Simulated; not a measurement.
## Run report: LaRh2B2C, single-point calculation

The run: single-point calculation of LaRh2B2C (I4/mmm, 6 atoms in the cell). Method and program: DFT, PBE, plane waves, PAW, no spin polarisation.

The structure derives from a Materials Project entry. Figures and captions count atoms from 1; the log counts them from 0 in places.

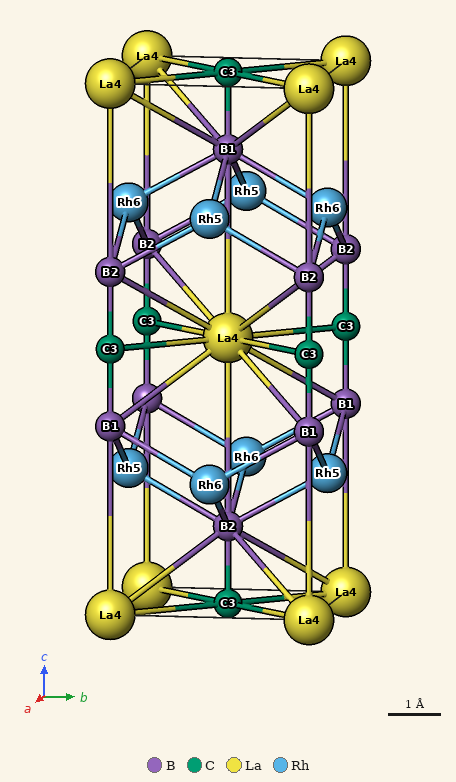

The structure (ball-and-stick view of the cell 2 times as large as that of the calculation, set on its symmetry axes, seen slightly off an axis; atoms are numbered from 1 in the order of the input). An atom can appear more than once, as a periodic image.

## The input
```yaml
crystal:
  lattice:
    - [-1.9479556773, 1.9479556773, 5.1718813913]
    - [1.9479556773, -1.9479556773, 5.1718813913]
    - [1.9479556773, 1.9479556773, -5.1718813913]
  atoms:
    - { symbol: B, position: [0.3545989627, 0.3545989627, 0.0] }
    - { symbol: B, position: [0.6454010373, 0.6454010373, 0.0] }
    - { symbol: C, position: [0.5, 0.5, 0.0] }
    - { symbol: La, position: [0.0, 0.0, 0.0] }
    - { symbol: Rh, position: [0.25, 0.75, 0.5] }
    - { symbol: Rh, position: [0.75, 0.25, 0.5] }
basis:
  ecutwfc: 420
  ecutrho_ratio: 9
kpoints:
  mp_grid: { grid: [12, 12, 12] }
hamiltonian:
  xc: pbe
scf:
  occupations: { method: gaussian, width: 0.05 }
  initial_density: { chi_scale: 0.1 }
output:
  forces: true
  eigenvalues: true
  stress: true
```

Machine: 8 threads of Arm Neoverse V2, 24 GiB of memory available, shared host.

Launch command:
```bash
dft run input.yaml --threads 8 --pin off --max-ram 14336MiB --backend cpu --events-out ev --progress --plain --runs-dir out
```

## What the program printed
```
basis.fft_grid_basis auto: the FFT boxes are laid along the combinations [[1, 0, 1], [0, 1, 1], [0, 0, 1]] of the cell's own vectors, 3.896, 3.896 and 5.860 Å long. The dense box has 40×40×60 points. Along the cell's own vectors, as sized, it would have 60×60×60, 2.25 times as many. Of the 16 symmetry operations that the crystal satisfies within crystal.symmetry.tolerance (time reversal apart; of a slab, those that keep its plane) the dense box along the cell's own vectors carries 16, and the one as laid loses 12 of those. basis.fft_grid_basis: typed keeps the cell's own vectors: state it where this run's energies or levels are differenced outside the engine with another run's, or held beside a run that keeps those vectors.
Engine: dft, aarch64-unknown-linux-gnu
Pseudopotentials: kind: paw
Pseudopotential: B, paw, valence charge 3, recommended cutoff 420 eV (normal), B.paw
Pseudopotential: C, paw, valence charge 4, recommended cutoff 420 eV (normal), C.paw
Pseudopotential: La, paw, valence charge 11, recommended cutoff 420 eV (normal), La.paw
Pseudopotential: Rh, paw, valence charge 17, recommended cutoff 420 eV (normal), Rh.paw
Functional definition: PBE
  parameter kappa = 0.804
  parameter beta = 0.06672455060314922
  exchange = pbe_x(kappa = kappa, mu = beta*pi^2/3)
  correlation = pbe_c(beta = beta)
Crystal: 6 atoms, lattice volume = 78.499 Å³
Basis set: ecut = 420 eV, 1581 PW (Γ), FFT grids on a1+a3, a2+a3, a3, exchange–correlation on 80×80×120 points (8 copies of the dense FFT grid, shifted against one another)
Bands: 34, of which v1, the nominal top of the filled ones, is band 28 counted from 1 (27 counted from 0)
Symmetry: 16 space group operations
Space group: I4/mmm (ITA 139), of the structure as read, at distance tolerance 4.3e-5 Å
k-points: 163 of 1728
Non-local potential: B, projectors of the file, l = 0: 2, l = 1: 2, l = 2: 1
Non-local potential: C, projectors of the file, l = 0: 2, l = 1: 2, l = 2: 1
Non-local potential: La, projectors of the file, l = 0: 3, l = 1: 2, l = 2: 2, l = 3: 3
Non-local potential: Rh, projectors of the file, l = 0: 3, l = 1: 2, l = 2: 2, l = 3: 1
PAW form: soft (Blöchl's): semilocal exchange-correlation on the pseudo side does not see the compensation charge
PAW one-centre angular grid: B, 110 points (default); XC on 64 Gauss nodes
PAW one-centre angular grid: C, 110 points (default); XC on 64 Gauss nodes
PAW one-centre angular grid: La, 590 points (default); XC on 64 Gauss nodes
PAW one-centre angular grid: Rh, 590 points (default); XC on 64 Gauss nodes
Initial density: superposition of atomic densities (chi_scale 0.1, normalization cell, long waves kept (reshape's long-wave potential 0.00 eV rms))
Initial wavefunctions: pseudopotential atomic-orbital guess
Functional: x = pbe(κ = 0.804, μ = 0.2195149727645171), c = pbe(β = 0.06672455060314922)
SCF iter   1: F=—  HF=-19636.332434 eV  |F-HF|=—  |Δ(HF+E_count)|=         —  Δρ=3.42e-1  dr2=2.04e2  ethr=3.10e-3  ⟨swp⟩=5.1  Hψ=19566  notcnv=0
preconditioner: auto → Kerker (q_TF=auto, 2.571 Å⁻¹)  [metal: Δε(μ)=0.002 eV  Ē_g=7.078 eV  σ=0.050 eV  W_gap=0.02  n_scr=24 (ndim 8)  ℏωp=25.5 eV  f_vac=0.000  D(μ)=15.50/eV (n_scr^D=292)]
SCF iter   2: F=—  HF=-19623.480286 eV  |F-HF|=—  |Δ(HF+E_count)|=    1.29e1  Δρ=8.77e-2  dr2=1.29e1  ethr=3.10e-3  ⟨swp⟩=3.7  Hψ=15588  notcnv=0  defer=87
SCF iter   3: F=—  HF=-19622.738551 eV  |F-HF|=—  |Δ(HF+E_count)|=   7.42e-1  Δρ=4.76e-2  dr2=3.31e0  ethr=3.10e-3  ⟨swp⟩=2.9  Hψ=9335  notcnv=0  defer=244
SCF iter   4: F=—  HF=-19622.243116 eV  |F-HF|=—  |Δ(HF+E_count)|=   4.95e-1  Δρ=1.51e-2  dr2=3.44e-1  ethr=3.10e-3  ⟨swp⟩=5.3  Hψ=17112  notcnv=0  defer=295
SCF iter   5: F=—  HF=-19622.183117 eV  |F-HF|=—  |Δ(HF+E_count)|=   6.00e-2  Δρ=5.14e-3  dr2=4.02e-2  ethr=6.26e-4  ⟨swp⟩=5.2  Hψ=11474  notcnv=0  defer=299
SCF iter   6: F=—  HF=-19622.174431 eV  |F-HF|=—  |Δ(HF+E_count)|=   8.69e-3  Δρ=1.41e-3  dr2=3.24e-3  ethr=7.31e-5  ⟨swp⟩=4.2  Hψ=11102  notcnv=0  defer=308
SCF iter   7: F=—  HF=-19622.173654 eV  |F-HF|=—  |Δ(HF+E_count)|=   7.77e-4  Δρ=2.22e-4  dr2=4.26e-5  ethr=5.89e-6  ⟨swp⟩=2.8  Hψ=9666  notcnv=0  defer=310
SCF iter   8: F=—  HF=-19622.173650 eV  |F-HF|=—  |Δ(HF+E_count)|=   3.74e-6  Δρ=6.02e-5  dr2=2.45e-6  ethr=7.74e-8  ⟨swp⟩=2.0  Hψ=9071  notcnv=0  defer=310
SCF iter   9: F=-19622.173650 eV  HF=-19622.173650 eV  |F-HF|=3.16e-9  |Δ(HF+E_count)|=   2.25e-7  Δρ=9.46e-6  dr2=7.39e-8  ethr=1.82e-10  ⟨swp⟩=12.4  Hψ=36228  notcnv=0
SCF 1 converged in 9 iterations: F = -19622.173650 eV  dr2 = 7.39e-8
  greatest PAW one-centre occupation: 1.000 electrons in one spin orbital (limit 2), on the Rh atom at site 5 (counted from 0), in its partial waves of l = 0
```

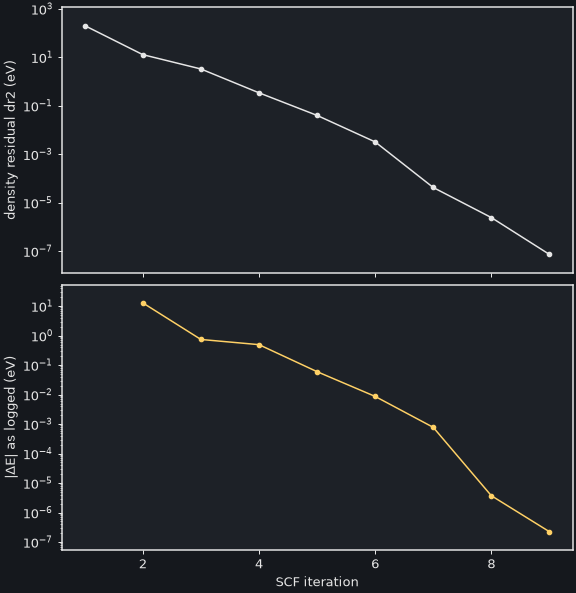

Convergence of the self-consistent field: density residual dr2 and size of the energy change against the SCF iteration. The residual falls at every step.

```
SCF converged after 9 iterations
Free energy (F): -19622.173650 eV
Harris-Foulkes:  -19622.173650 eV  (|F-HF|=3.16e-9)
Internal energy: -19622.170934 eV  (E = F + TS)
E sigma→0 (E₀):  -19622.172292 eV
Entropy (-TS):   -0.002716 eV (-0.453 meV/atom)
Fermi energy:    15.274220 eV
--- Per-component energies (eV) ---
  E_band       = -293.592563
  E_kinetic    = 1527.458981
  E_local      = -5118.933723  (includes V_loc(G=0)·N_el)
  E_nonlocal   = 856.727218
  E_hartree    = 1951.940281
  E_xc         = -697.073255
  E_vxc        = -842.718059  (∫ρ·V_xc dr)
  E_paw        = -12847.961281  (= ΣΔE_a)
  E_vpaw       = -620.012843  (= ΣTr[D̂ρ^β])
  E_aug_tail   = -0.000040  (compensation charges beyond the density's cutoff)
  E_ewald      = -5294.329116
  E_smearing   = -0.002716  (= −TS)
  E_closure    = 0.000000  (closes the sum)
  Σ components = -19622.173650   (vs F -19622.173650, Δ=0.00e0)
--- Forces (eV/Å), atoms counted from 1 ---
  atom   1  B      0.00000000    -0.00000000     0.00150024
  atom   2  B      0.00000000    -0.00000000    -0.00150024
  atom   3  C     -0.00000000     0.00000000     0.00000000
  atom   4  La    -0.00000000    -0.00000000    -0.00000000
  atom   5  Rh     0.00000000    -0.00000000     0.00000000
  atom   6  Rh     0.00000000     0.00000000     0.00000000
  max |Σ_I F_I| component: 3.99e-17 eV/Å
--- Stress (GPa, compression-positive) ---
       -0.007444       0.000000       0.000000
        0.000000      -0.007444       0.000000
        0.000000       0.000000      -0.028203
  P = ⅓ Tr σ = -0.0144 GPa (-0.144 kbar)
--- Band table (eV; the first three rows and the last of 163) ---
  k-point 0: bands = ["-62.7249", "-62.6676", "-30.8224", "-30.8224", "-30.5397", "-30.5397", "-30.5384", "-30.4705", "-16.4822", "-0.3957", "-0.1073", "-0.1073", "2.9752", "7.2068", "7.7667", "10.0875", "11.0243", "11.0243", "11.2163", "13.2136", "13.4629", "13.4629", "14.0425", "14.6397", "14.6397", "15.2482", "15.2794", "15.2794", "15.3841", "16.5473", "17.8786", "18.3606", "18.3622", "18.4026"]
  k-point 1: bands = ["-62.7230", "-62.6695", "-30.8251", "-30.8019", "-30.5616", "-30.5377", "-30.5361", "-30.4728", "-16.4752", "-0.3835", "-0.2342", "-0.1463", "3.1877", "7.2111", "7.9125", "10.1420", "10.7597", "11.1114", "11.3958", "13.1623", "13.2541", "13.3857", "14.0015", "14.3943", "14.4015", "14.9760", "15.1244", "15.3105", "15.8655", "16.7001", "17.8056", "18.3726", "18.3794", "18.3950"]
  k-point 2: bands = ["-62.7177", "-62.6747", "-30.8324", "-30.7455", "-30.6214", "-30.5324", "-30.5298", "-30.4789", "-16.4560", "-0.4824", "-0.3511", "-0.2513", "3.6035", "7.2200", "8.3077", "10.3452", "10.3519", "11.3529", "11.7009", "12.6168", "12.9303", "13.1297", "13.8945", "14.1798", "14.2055", "14.4909", "14.8260", "15.4163", "16.7419", "16.9258", "17.3397", "18.3952", "18.4052", "18.4298"]
  k-point 162: bands = ["-62.7249", "-62.6676", "-30.8224", "-30.8224", "-30.5396", "-30.5396", "-30.5388", "-30.4705", "-16.4771", "-0.5251", "-0.0933", "-0.0933", "3.1383", "6.6685", "8.8487", "9.7008", "11.0209", "11.0209", "11.2273", "12.3361", "12.3361", "13.1415", "14.4687", "14.8735", "15.0324", "15.0324", "15.2485", "16.5473", "17.3028", "17.4613", "17.4613", "17.9473", "18.4169", "18.4192"]
```

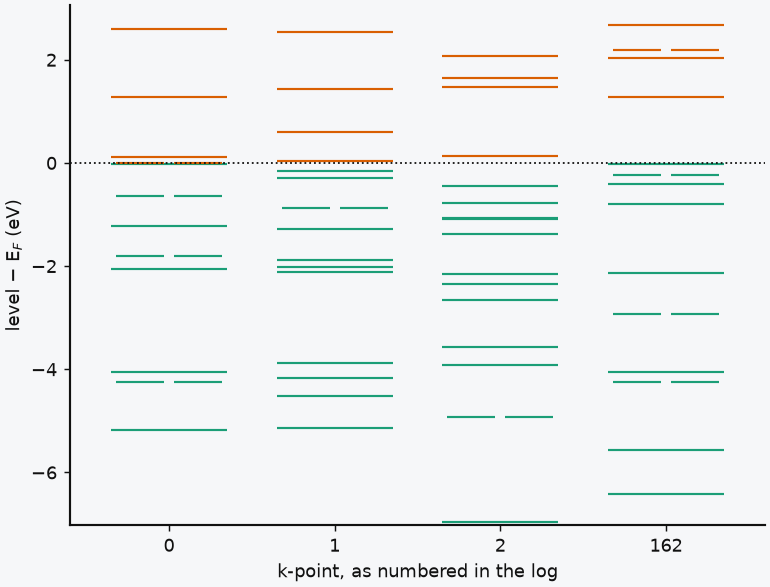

Kohn–Sham levels near the Fermi level (dotted) at the few k-points that the log prints; levels within 0.02 eV of each other stand side by side. The system is metallic on the full mesh.

## Key numbers

- outcome: converged
- space group (tolerance 0.01 Å): I4/mmm (139)
- electrons treated: 55
- free energy: −19622.1736 eV
- Fermi energy: 15.274 eV
- gap on the k-point mesh: none (metallic)
- pressure: −0.01 GPa
- largest force (length of the vector): 0.002 eV/Å
- wall time: 4.6 s (CPU time 35 s)
- peak memory: 0.76 GiB

## Notes

Settings chosen away from the usual ones: basis.ecutrho_ratio set to 9; scf.initial_density.chi_scale set to 0.1.
